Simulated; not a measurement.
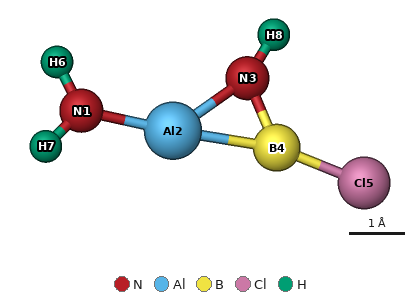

Fig. 1: The starting structure (ball-and-stick view, seen at a tilt; atoms are numbered from 1 in the order of the input). Sticks mark near contacts. Bond lengths as drawn: Al–B 1.98 Å, Al–N 1.76 to 1.81 Å, B–Cl 1.75 Å, B–N 1.40 Å and H–N 1.01 Å.

**Run report: AlBN₂H₃Cl, molecular dynamics (part 1 of 2)**

AlBN₂H₃Cl, computed with RKS revPBE/def2-SVP.

The geometry comes from this level: PBE0-D4/def2-TZVP. Figures and captions count atoms from 1; the log counts them from 0 in places.

### Log
```
Functional definition: revPBE
  name "revPBE"
  cite "Zhang & Yang, Phys. Rev. Lett. 80, 890 (1998) doi:10.1103/PhysRevLett.80.890"
  cite "Perdew, Burke & Ernzerhof, Phys. Rev. Lett. 77, 3865 (1996) doi:10.1103/PhysRevLett.77.3865"
  parameter kappa = 1.245
  parameter beta = 0.06672455060314922
  exchange = pbe_x(kappa = kappa, mu = beta*pi^2/3)
  correlation = pbe_c(beta = beta)
1060 factors; their error is unknown
mean field evaluation 1: about -22795.1548 eV, gradient 9.2e1 eV
mean field evaluation 2: about -22723.8348 eV, gradient 1.7e2 eV
mean field evaluation 4: about -22811.6938 eV, gradient 2.8e1 eV
mean field evaluation 8: about -22813.5751 eV, gradient 5.5e-2 eV
mean field evaluation 16: about -22813.5209 eV, gradient 6.7e-5 eV
mean field -22813.52088426 eV, -838.3814289367 hartree, gradient 6.7e-5 eV, S^2 0.000000; 0 other end points of the search recorded, 0 dependent functions left out
the calculation of the forces begins
reference -22813.52093180 eV, -838.3814306839 hartree; 26, 26 occupied and 67, 67 virtual orbitals, 1060 factors
md step     0: t =     0.00 fs  T =   500.0 K  F+E_penalty+E_count = -22813.52088426 eV  E_kin = 0.387780 eV  conserved = -22813.13310426 eV  (27 SCF iters)
these checks for a lower state are left out or cut short: starts, cluster_reference, orbital_swaps, neighbouring_geometries, increment
1060 factors; their error is unknown
mean field -22813.50671346 eV, -838.3809081692 hartree, gradient 2.5e-5 eV, S^2 0.000000; 0 other end points of the search recorded, 0 dependent functions left out
[... from here on the field's lines of each further geometry are left out, up to the last ...]
md step     1: t =     0.50 fs  T =   482.4 K  F+E_penalty+E_count = -22813.50671346 eV  E_kin = 0.374168 eV  conserved = -22813.13254510 eV  (30 SCF iters)
md step     2: t =     1.00 fs  T =   463.1 K  F+E_penalty+E_count = -22813.49115603 eV  E_kin = 0.359169 eV  conserved = -22813.13198733 eV  (30 SCF iters)
md step     3: t =     1.50 fs  T =   452.3 K  F+E_penalty+E_count = -22813.48252393 eV  E_kin = 0.350766 eV  conserved = -22813.13175795 eV  (30 SCF iters)
md step     4: t =     2.00 fs  T =   454.1 K  F+E_penalty+E_count = -22813.48418549 eV  E_kin = 0.352181 eV  conserved = -22813.13200454 eV  (31 SCF iters)
md step     5: t =     2.50 fs  T =   464.0 K  F+E_penalty+E_count = -22813.49243141 eV  E_kin = 0.359865 eV  conserved = -22813.13256657 eV  (32 SCF iters)
md step     6: t =     3.00 fs  T =   471.6 K  F+E_penalty+E_count = -22813.49881739 eV  E_kin = 0.365717 eV  conserved = -22813.13310069 eV  (31 SCF iters)
md step     7: t =     3.50 fs  T =   466.6 K  F+E_penalty+E_count = -22813.49521644 eV  E_kin = 0.361886 eV  conserved = -22813.13333090 eV  (32 SCF iters)
md step     8: t =     4.00 fs  T =   444.6 K  F+E_penalty+E_count = -22813.47800034 eV  E_kin = 0.344809 eV  conserved = -22813.13319146 eV  (32 SCF iters)
md step     9: t =     4.50 fs  T =   407.9 K  F+E_penalty+E_count = -22813.44917679 eV  E_kin = 0.316382 eV  conserved = -22813.13279465 eV  (32 SCF iters)
md step    10: t =     5.00 fs  T =   364.2 K  F+E_penalty+E_count = -22813.41480566 eV  E_kin = 0.282486 eV  conserved = -22813.13231971 eV  (32 SCF iters)
md step    11: t =     5.50 fs  T =   322.8 K  F+E_penalty+E_count = -22813.38227897 eV  E_kin = 0.250355 eV  conserved = -22813.13192365 eV  (32 SCF iters)
md step    12: t =     6.00 fs  T =   291.6 K  F+E_penalty+E_count = -22813.35784004 eV  E_kin = 0.226136 eV  conserved = -22813.13170451 eV  (32 SCF iters)
md step    13: t =     6.50 fs  T =   275.0 K  F+E_penalty+E_count = -22813.34497223 eV  E_kin = 0.213271 eV  conserved = -22813.13170141 eV  (32 SCF iters)
md step    14: t =     7.00 fs  T =   273.1 K  F+E_penalty+E_count = -22813.34372908 eV  E_kin = 0.211824 eV  conserved = -22813.13190536 eV  (32 SCF iters)
md step    15: t =     7.50 fs  T =   281.9 K  F+E_penalty+E_count = -22813.35087587 eV  E_kin = 0.218610 eV  conserved = -22813.13226607 eV  (32 SCF iters)
md step    16: t =     8.00 fs  T =   294.0 K  F+E_penalty+E_count = -22813.36073883 eV  E_kin = 0.228047 eV  conserved = -22813.13269202 eV  (31 SCF iters)
md step    17: t =     8.50 fs  T =   301.3 K  F+E_penalty+E_count = -22813.36673496 eV  E_kin = 0.233684 eV  conserved = -22813.13305060 eV  (29 SCF iters)
md step    18: t =     9.00 fs  T =   297.0 K  F+E_penalty+E_count = -22813.36351966 eV  E_kin = 0.230333 eV  conserved = -22813.13318705 eV  (31 SCF iters)
md step    19: t =     9.50 fs  T =   279.0 K  F+E_penalty+E_count = -22813.34938361 eV  E_kin = 0.216401 eV  conserved = -22813.13298311 eV  (32 SCF iters)
the calculation of the forces begins
reference -22813.32799390 eV, -838.3743403466 hartree; 26, 26 occupied and 67, 67 virtual orbitals, 1060 factors
1060 factors; their error is unknown
mean field evaluation 192: about -22813.3279 eV, gradient 1.9e-3 eV
mean field -22813.32794638 eV, -838.3743386004 hartree, gradient 9.9e-6 eV, S^2 0.000000; 1 other end points of the search recorded, 0 dependent functions left out
the calculation of the forces begins
reference -22813.32799390 eV, -838.3743403466 hartree; 26, 26 occupied and 67, 67 virtual orbitals, 1060 factors
md step    20: t =    10.00 fs  T =   252.1 K  F+E_penalty+E_count = -22813.32794638 eV  E_kin = 0.195493 eV  conserved = -22813.13245312 eV  (29 SCF iters)
```

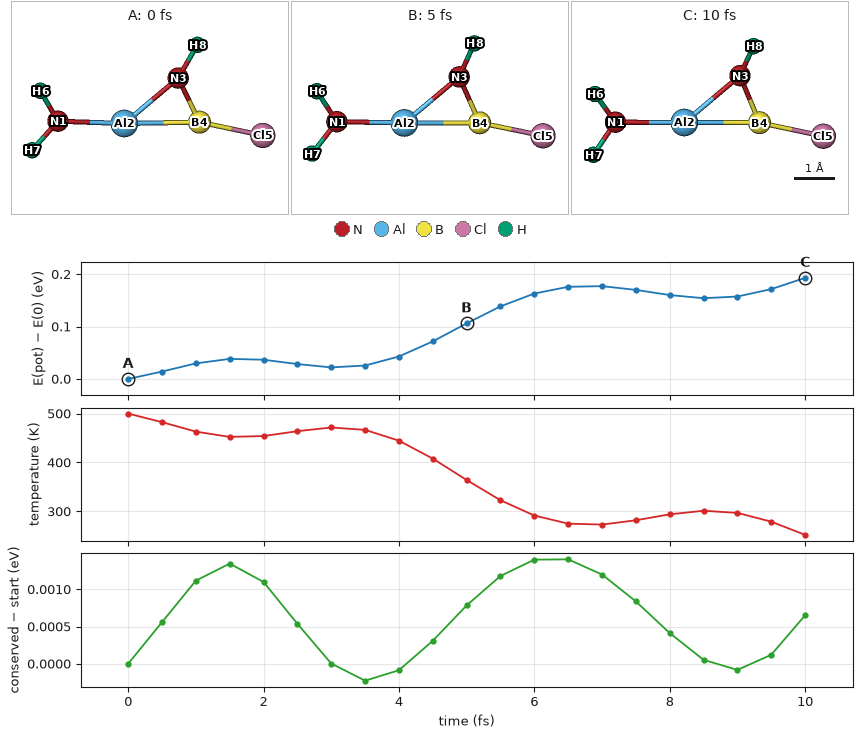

Fig. 2: Frames of the molecular dynamics (ball-and-stick, seen at a tilt) above the curves, on which the letters mark them. The trajectory kept here has 21 frames over 10 fs. The temperature starts at 500 K, ranges from 252 to 500 K and averages 294 K over the second half. The potential energy ends 0.193 eV above its first value. The conserved quantity stays within 0.0016 eV. After an unweighted best fit of the last frame on the first, the root-mean-square displacement is 0.12 Å.

```
Total energy: -22813.32799390 eV, -838.3743403466 hartree
Atom 0 at    -0.490238     1.985917     0.569983 Å, force     0.624826    -1.152701     0.168320 eV/Å
Atom 1 at     0.131565     0.310250     0.340678 Å, force    -0.335207     0.120102     0.218924 eV/Å
Atom 2 at    -0.103499    -1.081969    -0.877767 Å, force     1.082558     1.266694     1.994964 eV/Å
Atom 3 at     0.731636    -1.594959     0.206933 Å, force    -0.912057     0.206107    -1.280808 eV/Å
Atom 4 at     1.480027    -3.175104     0.342191 Å, force     0.268150    -0.322561     0.122003 eV/Å
Atom 5 at    -1.062373     2.511239    -0.058505 Å, force    -0.645307     0.530661    -0.760046 eV/Å
Atom 6 at    -0.134201     2.594686     1.292876 Å, force     0.188174     0.330964     0.479177 eV/Å
Atom 7 at    -0.266812    -1.252932    -1.851996 Å, force    -0.271137    -0.979267    -0.942535 eV/Å
Dipole moment:    -0.206403     0.691627    -0.246379 e Å
```

### Trajectory as extended XYZ (Å, eV, eV/Å), 21 frames, from step=0 to step=20
```
8
Properties=species:S:1:pos:R:3:forces:R:3 step=0 time_fs=0.0 energy=-22813.52088 temperature=500.0
N    -0.4673    1.9444    0.5008    0.0281  -0.1590  -0.0599
Al    0.1256    0.2922    0.3893    0.2575   0.1486   0.5377
N    -0.0688   -1.0312   -0.8361   -0.2897   0.1033  -0.4205
B     0.7407   -1.5785    0.1675    0.2604  -0.0778   0.3879
Cl    1.4659   -3.1593    0.3277    0.2412  -0.5208   0.0575
H    -1.0513    2.3958   -0.1847   -0.4248   0.3623  -0.4757
H    -0.2695    2.5729    1.2617    0.1317   0.4620   0.5360
H    -0.3831   -1.4934   -1.6821   -0.2043  -0.3187  -0.5629
8
Properties=species:S:1:pos:R:3:forces:R:3 step=1 time_fs=0.5 energy=-22813.50671 temperature=482.4
N    -0.4686    1.9461    0.5040    0.2537  -0.3556   0.1858
Al    0.1259    0.2930    0.3866    0.2323   0.1176   0.5119
N    -0.0709   -1.0347   -0.8382   -0.0282   0.4292   0.1647
B     0.7410   -1.5795    0.1703    0.1422  -0.0329   0.2555
Cl    1.4664   -3.1597    0.3284    0.2593  -0.5343   0.0639
H    -1.0479    2.3982   -0.1738   -0.6404   0.5276  -0.7311
H    -0.2619    2.5738    1.2632    0.1400   0.4517   0.5394
H    -0.3751   -1.4677   -1.6893   -0.3588  -0.6033  -0.9901
8
Properties=species:S:1:pos:R:3:forces:R:3 step=2 time_fs=1.0 energy=-22813.49116 temperature=463.1
N    -0.4698    1.9477    0.5072    0.4276  -0.4479   0.4113
Al    0.1261    0.2939    0.3838    0.2056   0.0887   0.4871
N    -0.0730   -1.0382   -0.8403    0.1829   0.6700   0.6396
B     0.7414   -1.5806    0.1733    0.0251   0.0086   0.1200
Cl    1.4669   -3.1602    0.3290    0.2771  -0.5468   0.0710
H    -1.0461    2.4020   -0.1646   -0.7839   0.6409  -0.8993
H    -0.2540    2.5759    1.2659    0.1282   0.3905   0.4768
H    -0.3678   -1.4435   -1.6989   -0.4626  -0.8040  -1.3067
8
Properties=species:S:1:pos:R:3:forces:R:3 step=3 time_fs=1.5 energy=-22813.48252 temperature=452.3
N    -0.4710    1.9493    0.5105    0.5219  -0.4224   0.5756
Al    0.1264    0.2948    0.3812    0.1777   0.0632   0.4638
N    -0.0751   -1.0416   -0.8422    0.3193   0.8030   0.9225
B     0.7418   -1.5816    0.1762   -0.0874   0.0448  -0.0146
Cl    1.4674   -3.1607    0.3297    0.2945  -0.5578   0.0787
H    -1.0462    2.4073   -0.1575   -0.8280   0.6795  -0.9496
H    -0.2457    2.5789    1.2699    0.0969   0.2879   0.3590
H    -0.3617   -1.4212   -1.7117   -0.4948  -0.8983  -1.4355
8
Properties=species:S:1:pos:R:3:forces:R:3 step=4 time_fs=2.0 energy=-22813.48419 temperature=454.1
N    -0.4721    1.9508    0.5138    0.5236  -0.2838   0.6516
Al    0.1267    0.2957    0.3785    0.1487   0.0417   0.4420
N    -0.0771   -1.0449   -0.8440    0.3730   0.8306   0.9691
B     0.7422   -1.5826    0.1792   -0.1924   0.0745  -0.1452
Cl    1.4680   -3.1612    0.3304    0.3109  -0.5670   0.0868
H    -1.0482    2.4142   -0.1527   -0.7634   0.6336  -0.8729
H    -0.2372    2.5825    1.2746    0.0497   0.1586   0.2039
H    -0.3568   -1.4011   -1.7278   -0.4501  -0.8882  -1.3354
8
Properties=species:S:1:pos:R:3:forces:R:3 step=5 time_fs=2.5 energy=-22813.49243 temperature=464.0
N    -0.4731    1.9522    0.5173    0.4389  -0.0561   0.6341
Al    0.1271    0.2966    0.3760    0.1189   0.0246   0.4212
N    -0.0791   -1.0480   -0.8457    0.3553   0.7787   0.7910
B     0.7425   -1.5836    0.1821   -0.2884   0.0972  -0.2697
Cl    1.4685   -3.1618    0.3310    0.3261  -0.5739   0.0953
H    -1.0521    2.4226   -0.1500   -0.6022   0.5097  -0.6849
H    -0.2286    2.5866    1.2799   -0.0075   0.0192   0.0324
H    -0.3529   -1.3830   -1.7472   -0.3412  -0.7994  -1.0194
8
Properties=species:S:1:pos:R:3:forces:R:3 step=6 time_fs=3.0 energy=-22813.49882 temperature=471.6
N    -0.4740    1.9536    0.5209    0.2900   0.2234   0.5374
Al    0.1274    0.2975    0.3734    0.0882   0.0119   0.4007
N    -0.0809   -1.0510   -0.8472    0.2915   0.6855   0.4487
B     0.7427   -1.5846    0.1850   -0.3747   0.1135  -0.3870
Cl    1.4691   -3.1625    0.3317    0.3397  -0.5783   0.1038
H    -1.0574    2.4322   -0.1490   -0.3731   0.3286  -0.4204
H    -0.2200    2.5907    1.2852   -0.0680  -0.1144  -0.1352
H    -0.3499   -1.3669   -1.7690   -0.1936  -0.6702  -0.5480
8
Properties=species:S:1:pos:R:3:forces:R:3 step=7 time_fs=3.5 energy=-22813.49522 temperature=466.6
N    -0.4748    1.9551    0.5246    0.1073   0.5126   0.3870
Al    0.1277    0.2984    0.3709    0.0566   0.0032   0.3800
N    -0.0828   -1.0538   -0.8486    0.2105   0.5873   0.0262
B     0.7429   -1.5856    0.1878   -0.4519   0.1245  -0.4969
Cl    1.4698   -3.1631    0.3324    0.3514  -0.5799   0.1121
H    -1.0636    2.4426   -0.1489   -0.1125   0.1181  -0.1225
H    -0.2116    2.5945    1.2902   -0.1255  -0.2294  -0.2820
H    -0.3473   -1.3524   -1.7921   -0.0358  -0.5365  -0.0040
```

Cost: the run behind this (8 atoms in its input) took 28 s of wall time on 2 threads of Arm Neoverse V2. Command: `dft run in.yaml --threads 2 --pin off --events-out ev --progress --plain --max-ram 4352MiB`. The host was shared with other jobs. The program was a development build.
